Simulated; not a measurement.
# Pa (I4/mmm, 1 atom in the cell): phonons and vibrational spectra

Task: relax Pa (I4/mmm, 1 atom in the cell), then find its harmonic phonons.

Method: DFT PBEsol, scalar-relativistic, plane waves, PAW.

## 1. The starting structure

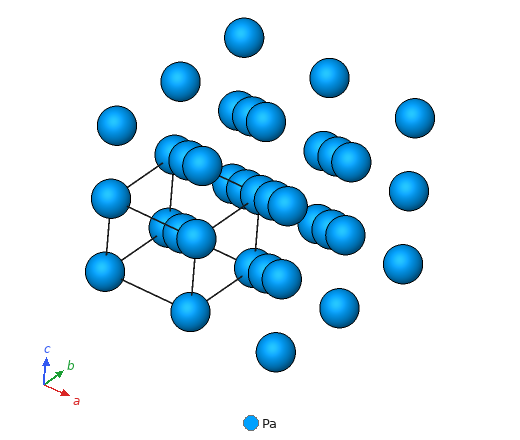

Start, viewed from a free direction; protactinium blue. 2×2×2 cells are drawn. This picture shows the conventional cell, with its axes. Some periodic images of atoms are drawn too.

## 2. Relaxation

The volume is held at the value of the starting cell, while the atoms and the shape relax as far as symmetry allows.

File input.yaml:

```yaml
crystal:
  lattice:
    - [-1.9625, 1.9625, 1.619]
    - [1.9625, -1.9625, 1.619]
    - [1.9625, 1.9625, -1.619]
  atoms:
    - { symbol: Pa, position: [0.0, 0.0, 0.0] }
kpoints:
  mp_grid: { grid: [16, 16, 16] }
hamiltonian:
  xc: pbesol
scf:
  occupations: { method: gaussian, width: 0.1 }
output:
  forces: true
  stress: true
  eigenvalues: true
relax:
  adjacent_minimum: "off"
  f_tol: 0.005
  max_steps: 80
  cell: { stress_tol: 0.05, fix: [volume] }
```

Run with:

```sh
$ dft run input.yaml --threads 8 --pin off --max-ram 14336MiB --backend cpu --events-out ev --progress --plain --runs-dir out
```

Numbers of over 12 decimals in the logs are rounded to 6 here.

The log of the run:

```text
band count auto-derived: 16 (N_el = 13.0; filled up to band 7; 11 by the electrons, moments and atoms)
Engine: dft, x86_64-unknown-linux-gnu
Pseudopotentials: kind: paw
Pseudopotential: Pa, paw, valence charge 13, recommended cutoff 420 eV (normal), Pa.paw
Functional definition: PBEsol
  exchange = pbesol_x
  correlation = pbesol_c
Crystal: 1 atoms, lattice volume = 24.942 Å³
Basis set: ecut = 420 eV, 513 PW (Γ), exchange–correlation on 48×48×48 points (8 copies of the dense FFT grid, shifted against one another)
Bands: 16, of which v1, the nominal top of the filled ones, is band 7 counted from 1 (6 counted from 0)
Symmetry: 16 space group operations
Space group: I4/mmm (ITA 139), of the structure as read, at distance tolerance 2.9e-5 Å
k-points: 349 of 4096
Non-local potential: Pa, projectors of the file, l = 0: 3, l = 1: 2, l = 2: 2, l = 3: 3
PAW form: soft (Blöchl's): semilocal exchange-correlation on the pseudo side does not see the compensation charge
PAW frozen core: Pa, regenerated for the run's functional, and the local potential with it (the file was generated under x = pbe(κ = 0.804, μ = 0.219515), c = pbe(β = 0.066725))
PAW one-centre angular grid: Pa, 590 points (default); XC on 64 Gauss nodes
Initial density: superposition of atomic densities (neutral atoms: chi_scale 0, normalization atom), corrected by the library's trained network
Initial wavefunctions: pseudopotential atomic-orbital guess
Functional: x = pbesol(κ = 0.804, μ = 0.123457), c = pbesol(β = 0.046)
SCF iter   1: F=—  HF=-13466.858601 eV  |F-HF|=—  |Δ(HF+E_count)|=         —  Δρ=1.09e-2  dr2=9.80e-3  ethr=1.77e-3  ⟨swp⟩=5.7  Hψ=32150  notcnv=0
preconditioner: auto → none  [metal: Δε(μ)=0.001 eV  Ē_g=13.446 eV  σ=0.100 eV  W_gap=0.01  n_scr=4 (ndim 8)  ℏωp=24.7 eV  f_vac=0.000  D(μ)=2.46/eV (n_scr^D=34)  sad-step TF]
SCF iter   2: F=—  HF=-13466.860286 eV  |F-HF|=—  |Δ(HF+E_count)|=   1.68e-3  Δρ=6.48e-3  dr2=4.30e-3  ethr=7.54e-5  ⟨swp⟩=1.0  Hψ=8376  notcnv=0
SCF iter   3: F=—  HF=-13466.860741 eV  |F-HF|=—  |Δ(HF+E_count)|=   4.55e-4  Δρ=3.81e-4  dr2=4.12e-5  ethr=3.31e-5  ⟨swp⟩=1.5  Hψ=5548  notcnv=0
SCF iter   4: F=—  HF=-13466.860724 eV  |F-HF|=—  |Δ(HF+E_count)|=   1.74e-5  Δρ=1.68e-4  dr2=6.88e-6  ethr=3.17e-7  ⟨swp⟩=2.4  Hψ=7083  notcnv=0
SCF iter   5: F=—  HF=-13466.860721 eV  |F-HF|=—  |Δ(HF+E_count)|=   2.76e-6  Δρ=2.55e-5  dr2=1.49e-7  ethr=5.29e-8  ⟨swp⟩=2.4  Hψ=7130  notcnv=0
SCF iter   6: F=-13466.860721 eV  HF=-13466.860721 eV  |F-HF|=1.55e-10  |Δ(HF+E_count)|=   4.76e-8  Δρ=3.66e-6  dr2=1.67e-9  ethr=7.69e-10  ⟨swp⟩=7.2  Hψ=24182  notcnv=0
SCF 1 converged in 6 iterations: F = -13466.860721 eV  dr2 = 1.67e-9
  greatest PAW one-centre occupation: 0.985 electrons in one spin orbital (limit 2), on the Pa atom at site 0 (counted from 0), in its partial waves of l = 0
relax step   1: F+E_penalty+E_count = -13466.86072118 eV  Δ(F+E_penalty+E_count) = +0.000e0 eV  max|allowed force component| = 0.000e0 eV/Å  Δτ_max = 0.0000 Å  P = -6.100 GPa  Ω = 24.942 Å³  fix = [volume]  reactions: volume -6.100 GPa  (6 SCF iters, dr2 threshold 1.00e-7 eV, accepted)
Basis set: ecut = 420 eV, 497 PW (Γ), exchange–correlation on 48×48×48 points (8 copies of the dense FFT grid, shifted against one another)
Initial density: handed on by an earlier stage of this run
Initial wavefunctions: those handed on with the density
iter 1 solved again at ethr=9.05e-6 eV; its pass at ethr=3.10e-3 eV (dr2=1.18e-3 eV) is discarded
SCF iter   1: F=—  HF=-13466.862970 eV  |F-HF|=—  |Δ(HF+E_count)|=         —  Δρ=2.35e-3  dr2=1.22e-3  ethr=9.05e-6  ⟨swp⟩=1.3  Hψ=38055  notcnv=0
preconditioner: auto → none  [metal: Δε(μ)=0.004 eV  Ē_g=13.429 eV  σ=0.100 eV  W_gap=0.03  n_scr=4 (ndim 8)  ℏωp=24.7 eV  f_vac=0.000  D(μ)=2.39/eV (n_scr^D=34)]
SCF iter   2: F=—  HF=-13466.862574 eV  |F-HF|=—  |Δ(HF+E_count)|=   3.96e-4  Δρ=9.90e-4  dr2=9.45e-5  ethr=9.05e-6  ⟨swp⟩=1.4  Hψ=5887  notcnv=0
SCF iter   3: F=—  HF=-13466.862554 eV  |F-HF|=—  |Δ(HF+E_count)|=   2.07e-5  Δρ=2.70e-4  dr2=5.91e-6  ethr=7.27e-7  ⟨swp⟩=1.0  Hψ=5597  notcnv=0
iter 4 did not close the SCF: its close was put off for the readings that it lacked (scf_convergence_deferred on its scf_iter line)
SCF iter   4: F=-13466.862553 eV  HF=-13466.862553 eV  |F-HF|=5.54e-9  |Δ(HF+E_count)|=   2.74e-7  Δρ=3.53e-5  dr2=9.80e-8  ethr=4.55e-8  ⟨swp⟩=1.8  Hψ=6532  notcnv=0
iter 5 did not close the SCF: its close was put off for the readings that it lacked (scf_convergence_deferred on its scf_iter line)
SCF iter   5: F=-13466.862553 eV  HF=-13466.862553 eV  |F-HF|=1.62e-10  |Δ(HF+E_count)|=   2.72e-8  Δρ=2.01e-6  dr2=5.42e-10  ethr=7.54e-10  ⟨swp⟩=2.4  Hψ=7904  notcnv=0
SCF iter   6: F=-13466.862553 eV  HF=-13466.862553 eV  |F-HF|=5.46e-12  |Δ(HF+E_count)|=  1.27e-11  Δρ=2.12e-7  dr2=9.33e-12  ethr=4.17e-12  ⟨swp⟩=1.2  Hψ=15016  notcnv=0
the search or the solves at the SCF's close seem to have found levels that the self-consistency loop had missed (the run counts 1). By its estimate they hold under 1e-12 electrons; where the run keeps them, the occupations were computed again with them
SCF 2 converged in 6 iterations: F = -13466.862553 eV  dr2 = 9.33e-12
relax step   2: F+E_penalty+E_count = -13466.86255343 eV  Δ(F+E_penalty+E_count) = -1.832e-3 eV  max|allowed force component| = 0.000e0 eV/Å  Δτ_max = 0.0000 Å  P = -6.012 GPa  Ω = 24.942 Å³  energy of the carried Pulay correction = +2.657e-5 eV  fix = [volume]  reactions: volume -6.012 GPa  (6 SCF iters, dr2 threshold 1.00e-7 eV, accepted)
iter 1 solved again at ethr=1.86e-6 eV; its pass at ethr=3.10e-3 eV (dr2=2.42e-4 eV) is discarded
SCF iter   1: F=—  HF=-13466.863859 eV  |F-HF|=—  |Δ(HF+E_count)|=         —  Δρ=9.87e-4  dr2=2.27e-4  ethr=1.86e-6  ⟨swp⟩=2.0  Hψ=37213  notcnv=0
preconditioner: auto → none  [metal: Δε(μ)=0.013 eV  Ē_g=13.450 eV  σ=0.100 eV  W_gap=0.07  n_scr=4 (ndim 8)  ℏωp=24.7 eV  f_vac=0.000  D(μ)=2.43/eV (n_scr^D=34)]
SCF iter   2: F=—  HF=-13466.863785 eV  |F-HF|=—  |Δ(HF+E_count)|=   7.47e-5  Δρ=4.10e-4  dr2=1.62e-5  ethr=1.75e-6  ⟨swp⟩=1.6  Hψ=6032  notcnv=0
SCF iter   3: F=—  HF=-13466.863780 eV  |F-HF|=—  |Δ(HF+E_count)|=   4.40e-6  Δρ=1.18e-4  dr2=1.20e-6  ethr=1.25e-7  ⟨swp⟩=1.0  Hψ=5596  notcnv=0
iter 4 did not close the SCF: its close was put off for the readings that it lacked (scf_convergence_deferred on its scf_iter line)
SCF iter   4: F=-13466.863780 eV  HF=-13466.863780 eV  |F-HF|=1.15e-10  |Δ(HF+E_count)|=   1.18e-7  Δρ=1.48e-5  dr2=1.87e-8  ethr=9.26e-9  ⟨swp⟩=1.7  Hψ=6306  notcnv=0
iter 5 did not close the SCF: its close was put off for the readings that it lacked (scf_convergence_deferred on its scf_iter line)
SCF iter   5: F=-13466.863780 eV  HF=-13466.863780 eV  |F-HF|=1.38e-10  |Δ(HF+E_count)|=   3.08e-9  Δρ=1.23e-6  dr2=2.44e-10  ethr=1.44e-10  ⟨swp⟩=2.4  Hψ=7804  notcnv=0
SCF iter   6: F=-13466.863780 eV  HF=-13466.863780 eV  |F-HF|=3.64e-12  |Δ(HF+E_count)|=  4.73e-11  Δρ=1.01e-7  dr2=1.53e-12  ethr=1.88e-12  ⟨swp⟩=1.1  Hψ=14563  notcnv=0
SCF 3 converged in 6 iterations: F = -13466.863780 eV  dr2 = 1.53e-12
relax step   3: F+E_penalty+E_count = -13466.86378006 eV  Δ(F+E_penalty+E_count) = -1.227e-3 eV  max|allowed force component| = 0.000e0 eV/Å  Δτ_max = 0.0000 Å  P = -6.084 GPa  Ω = 24.942 Å³  energy of the carried Pulay correction = +1.573e-5 eV  fix = [volume]  reactions: volume -6.084 GPa  (6 SCF iters, dr2 threshold 1.00e-7 eV, accepted)
[...]
relax step   4: F+E_penalty+E_count = -13466.86378841 eV  Δ(F+E_penalty+E_count) = -8.343e-6 eV  max|allowed force component| = 0.000e0 eV/Å  Δτ_max = 0.0000 Å  P = -6.081 GPa  Ω = 24.942 Å³  energy of the carried Pulay correction = +1.649e-5 eV  fix = [volume]  reactions: volume -6.081 GPa  (6 SCF iters, dr2 threshold 2.66e-8 eV, accepted)
Initial wavefunctions: pseudopotential atomic-orbital guess (no wavefunctions were taken with the density)
iter 1 solved again at ethr=1.48e-8 eV; its pass at ethr=3.10e-3 eV (dr2=1.92e-6 eV) is discarded
SCF iter   1: F=—  HF=-13466.863774 eV  |F-HF|=—  |Δ(HF+E_count)|=         —  Δρ=1.49e-5  dr2=6.55e-9  ethr=1.48e-8  ⟨swp⟩=3.4  Hψ=45833  notcnv=0
SCF iter   2: F=—  HF=-13466.863773 eV  |F-HF|=—  |Δ(HF+E_count)|=   6.46e-7  Δρ=7.26e-6  dr2=1.30e-9  ethr=5.04e-11  ⟨swp⟩=2.6  Hψ=7979  notcnv=0
SCF iter   3: F=—  HF=-13466.863773 eV  |F-HF|=—  |Δ(HF+E_count)|=   4.69e-9  Δρ=1.08e-6  dr2=7.54e-11  ethr=1.00e-11  ⟨swp⟩=2.4  Hψ=7665  notcnv=0
iter 4 did not close the SCF: its close was put off for the readings that it lacked (scf_convergence_deferred on its scf_iter line)
SCF iter   4: F=-13466.863773 eV  HF=-13466.863773 eV  |F-HF|=9.09e-12  |Δ(HF+E_count)|=  7.09e-11  Δρ=8.73e-8  dr2=7.35e-13  ethr=1.00e-12  ⟨swp⟩=1.1  Hψ=5795  notcnv=0
iter 5 did not close the SCF: its close was put off for the readings that it lacked (scf_convergence_deferred on its scf_iter line)
SCF iter   5: F=-13466.863773 eV  HF=-13466.863773 eV  |F-HF|=0.00e0  |Δ(HF+E_count)|=  3.64e-12  Δρ=9.23e-9  dr2=7.83e-15  ethr=1.00e-12  ⟨swp⟩=1.0  Hψ=5584  notcnv=0
iter 6 did not close the SCF: its close was put off for the readings that it lacked (scf_convergence_deferred on its scf_iter line)
SCF iter   6: F=-13466.863773 eV  HF=-13466.863773 eV  |F-HF|=0.00e0  |Δ(HF+E_count)|=  1.82e-12  Δρ=1.65e-9  dr2=2.80e-16  ethr=1.00e-12  ⟨swp⟩=1.0  Hψ=5584  notcnv=0
iter 7 did not close the SCF: its close was put off for the readings that it lacked (scf_convergence_deferred on its scf_iter line)
SCF iter   7: F=-13466.863773 eV  HF=-13466.863773 eV  |F-HF|=1.82e-12  |Δ(HF+E_count)|=    0.00e0  Δρ=1.55e-10  dr2=2.85e-18  ethr=1.00e-12  ⟨swp⟩=1.0  Hψ=5584  notcnv=0
SCF iter   8: F=-13466.863773 eV  HF=-13466.863773 eV  |F-HF|=0.00e0  |Δ(HF+E_count)|=  1.82e-12  Δρ=9.91e-11  dr2=2.21e-18  ethr=1.00e-12  ⟨swp⟩=2.0  Hψ=13658  notcnv=0
SCF 5 converged in 8 iterations: F = -13466.863773 eV  dr2 = 2.21e-18
relax step   5: F+E_penalty+E_count = -13466.86377329 eV  Δ(F+E_penalty+E_count) = +1.512e-5 eV  max|allowed force component| = 0.000e0 eV/Å  Δτ_max = 0.0000 Å  P = -6.081 GPa  Ω = 24.942 Å³  fix = [volume]  reactions: volume -6.081 GPa  stress off target by 6.76e-3 GPa on what of the cell is left free  SCF on the basis re-selected at this cell (its energy is not comparable with the rows above)  (8 SCF iters)
basis re-selected at this cell: Δ(F+E_penalty+E_count) = +1.512e-5 eV, ΔP = -0.000 GPa vs the last step (what re-selecting the basis moved, of the pressure what is left beyond the Pulay correction that the steps carried, after the strain that the cell walked since its last selection, with what the two solves' SCF thresholds leave and, on support functions, any second-order correction that the steps lacked; it is no measure of the basis error at this ecutwfc). This SCF's stress stands 6.76e-3 GPa from its target on what of the cell is left free (relax.cell.stress_tol is 5.00e-2 GPa) and its largest allowed force component is 0.00e0 eV/Å (relax.f_tol is 5.00e-3 eV/Å): [rest of the remark cut]
SCF converged after 8 iterations
Free energy (F): -13466.863773 eV
Harris-Foulkes:  -13466.863773 eV  (|F-HF|=0.00e0)
Internal energy: -13466.851629 eV  (E = F + TS)
E sigma→0 (E₀):  -13466.857701 eV
Entropy (-TS):   -0.012144 eV (-12.144 meV/atom)
Fermi energy:    19.924952 eV
--- Per-component energies (eV) ---
  E_band       = 60.328354
  E_kinetic    = 251.426165
  E_local      = -287.346301  (includes V_loc(G=0)·N_el)
  E_nonlocal   = 191.738688
  E_hartree    = 93.542790
  E_xc         = -235.218927
  E_vxc        = -180.526106  (∫ρ·V_xc dr)
  E_paw        = -12280.572408  (= ΣΔE_a)
  E_vpaw       = -102.049676  (= ΣTr[D̂ρ^β])
  E_aug_tail   = 0.000004  (compensation charges beyond the density's cutoff)
  E_ewald      = -1200.579402
  E_core_change = 0.157762  (= ΣΔE_core)
  E_smearing   = -0.012144  (= −TS)
  E_closure    = 0.000000  (closes the sum)
  Σ components = -13466.863773   (vs F -13466.863773, Δ=0.00e0)
--- Forces (eV/Å), atoms counted from 1 ---
  atom   1  Pa    -0.00000000    -0.00000000    -0.00000000
  max |Σ_I F_I| component: 4.31e-32 eV/Å
--- Stress (GPa, compression-positive) ---
       -6.077679       0.000000       0.000000
        0.000000      -6.077679      -0.000000
        0.000000      -0.000000      -6.087813
  P = ⅓ Tr σ = -6.0811 GPa (-60.811 kbar)
--- Band table (eV; the first three rows and the last of 349) ---
  k-point 0: bands = [... 3 lower, 3.8998, 15.2881, 19.5708, 19.5708, 19.6457, 20.5885, 21.7457, 21.7457, ... 5 higher]
  k-point 1: bands = [... 3 lower, 3.8675, 15.5149, 19.3735, 19.5643, 19.9028, 20.6036, 21.7355, 21.7420, ... 5 higher]
  k-point 2: bands = [... 3 lower, 3.7765, 16.0739, 19.2587, 19.5462, 20.2216, 20.6488, 21.7380, 21.7662, ... 5 higher]
  k-point 348: bands = [... 3 lower, 2.2740, 15.9063, 16.6582, 20.4661, 21.0381, 21.0381, 21.3591, 22.1492, ... 5 higher]
--- Relaxed structure (4 steps of the walk, 4 accepted, 1 SCFs on fresh bases) ---
  F+E_penalty+E_count = -13466.86377329 eV   max|allowed force component| = 0.000e0 eV/Å   (the final SCF, on the basis selected at the relaxed cell)
  cell:  # Å, volume = 24.9417 Å³
    - [-1.975167, 1.975167, 1.598301]
    - [1.975167, -1.975167, 1.598301]
    - [1.975167, 1.975167, -1.598301]
  atoms:
    - { symbol: Pa, position: [0.0, 0.0, 0.0] }
```

It took 4.5 s on 8 threads of AMD EPYC 7B13 (Zen 3), shared host; peak memory 0.55 GiB.

Step by step:

| step | energy less that of the first step (eV) | largest force component (eV/Å) | pressure (GPa) | volume (Å³) |
| --- | --- | --- | --- | --- |
| 1 | 0.0000 | 0.0000 | -6.10 | 24.94 |
| 2 | -0.0018 | 0.0000 | -6.01 | 24.94 |
| 3 | -0.0031 | 0.0000 | -6.08 | 24.94 |
| 4 | -0.0031 | 0.0000 | -6.08 | 24.94 |
| 5* | -0.0031 | 0.0000 | -6.08 | 24.94 |

Relaxation steps marked * repeat the geometry before them on a plane-wave basis chosen anew for their cell, so energy and pressure can jump there.

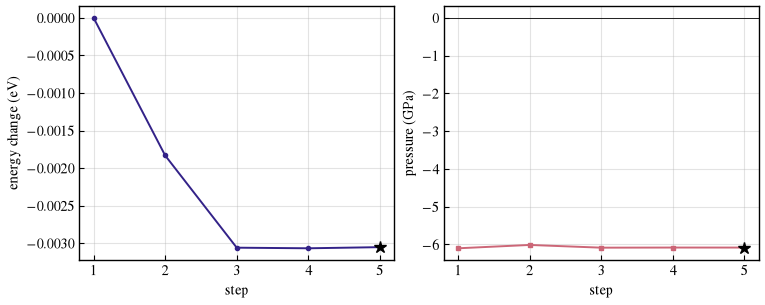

Energy and pressure along the relaxation. Stars mark steps on a basis chosen anew.

| conventional cell, symmetrised | before | after | change |
| --- | --- | --- | --- |
| a (Å) | 3.925 | 3.950 | +0.6 % |
| b (Å) | 3.925 | 3.950 | +0.6 % |
| c (Å) | 3.238 | 3.197 | -1.3 % |
| volume (Å³/atom) | 24.94 | 24.94 | +0.0 % |

The relaxed structure:

```cif
data_structure
_symmetry_space_group_name_H-M 'P 1'
_symmetry_Int_Tables_number 1
_cell_length_a 3.2183
_cell_length_b 3.2183
_cell_length_c 3.2183
_cell_angle_alpha 104.279
_cell_angle_beta 104.279
_cell_angle_gamma 120.445
_cell_volume 24.94
loop_
_atom_site_label
_atom_site_type_symbol
_atom_site_fract_x
_atom_site_fract_y
_atom_site_fract_z
_atom_site_occupancy
Pa1 Pa 0.00000 0.00000 0.00000 1
```

Numbers from this step:

```
pressure          : -6.081 GPa
volume per atom   : 24.94 Å³
gap on the k-mesh : 0 eV
```

In this step the volume went from 24.94 to 24.94 Å³/atom.

## 3. Relaxing to small forces for the phonons

At the same fixed volume the relaxation is repeated with tight tolerances, on the k mesh and occupations of the phonon run that follows.

input.yaml, the sections that differ from step 2:

```yaml
crystal:
  lattice:
    - [-1.9751668531, 1.9751668531, 1.5983011139]
    - [1.9751668531, -1.9751668531, 1.5983011139]
    - [1.9751668531, 1.9751668531, -1.5983011139]
  atoms:
    - { symbol: Pa, position: [0.0, 0.0, 0.0] }
scf:
  occupations: { method: methfessel_paxton, width: 0.2 }
relax:
  adjacent_minimum: "off"
  f_tol: 0.001
  max_steps: 60
  cell: { stress_tol: 0.01, fix: [volume] }
# kpoints, hamiltonian, output: as in step 2
```

The log of the run:

```text
[...]
Crystal: 1 atoms, lattice volume = 24.942 Å³
Basis set: ecut = 420 eV, 513 PW (Γ), exchange–correlation on 48×48×48 points (8 copies of the dense FFT grid, shifted against one another)
Bands: 16, of which v1, the nominal top of the filled ones, is band 7 counted from 1 (6 counted from 0)
Symmetry: 16 space group operations
[...]
k-points: 349 of 4096
[...]
k-point 348: bands = [... 3 lower, 2.2703, 15.9067, 16.6576, 20.4627, 21.0357, 21.0357, 21.3562, 22.1469, ... 5 higher]
--- Relaxed structure (3 steps of the walk, 3 accepted, 1 SCFs on fresh bases) ---
[...]
cell:  # Å, volume = 24.9417 Å³
    - [-1.974971, 1.974971, 1.598618]
    - [1.974971, -1.974971, 1.598618]
    - [1.974971, 1.974971, -1.598618]
  atoms:
    - { symbol: Pa, position: [0.0, 0.0, 0.0] }
[key lines of the parts left out:]
SCF converged after 4 iterations
Free energy (F): -13466.857382 eV
Fermi energy:    19.924579 eV
P = ⅓ Tr σ = -6.0982 GPa (-60.982 kbar)
```

Elapsed: 3.4 s, on 8 threads; peak memory 0.55 GiB.

Little changed from the start: no atom moved by 0.005 Å and no cell edge by 0.1 %.

Numbers from this step:

```
pressure : -6.098 GPa
```

The forces vanish by symmetry. The volume is held at 24.94 Å³/atom, so a pressure of -6.10 GPa remains at this level.

(Part 1 of 2 ends here.)

[Logs are printed without paths, hosts, clocks, repeated set-up lines and the standing remarks that a program may print on its own settings, such as how far it seeks lower states.]

[Hosts, paths, dates, database ids (printed as entryN), source tags and the programs' standing remarks are cut or masked in the printed files.]
